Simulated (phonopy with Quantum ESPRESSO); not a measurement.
# Vibrational modes of WSi₂

WSi₂ in the tetragonal space group I4/mmm, a = 3.203 Å and c = 7.817 Å. Drawn are two of the zone-centre modes. The arrows give direction and relative size of each atom's displacement. Modes computed with PBEsol in Quantum ESPRESSO and phonopy by finite displacements in a 2 × 2 × 2 supercell (8 × 8 × 8 k-points for the unit cell).

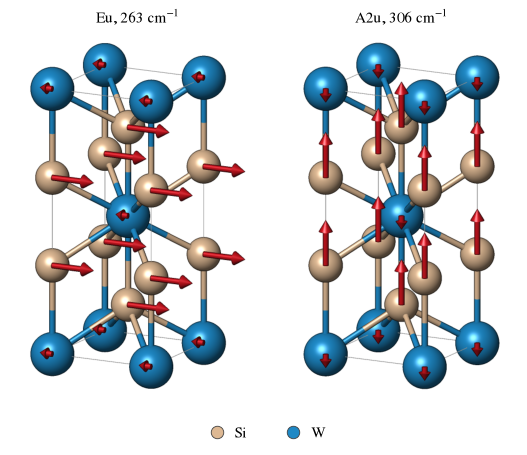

The Eu mode at 263 cm⁻¹ is twofold, so the motion can also point elsewhere; in it Si has 77 % of the kinetic energy. The A2u mode at 306 cm⁻¹: Si has 77 % of the kinetic energy.

Measured cost: 46 min on 16 threads of Arm Neoverse V2, shared host (Quantum ESPRESSO, forces on displaced supercells, PBEsol, Si2W, 3 atoms in the unit cell, k-mesh 8×8×8, supercell 2×2×2).

[This study's Quantum ESPRESSO runs used version 7.5.]
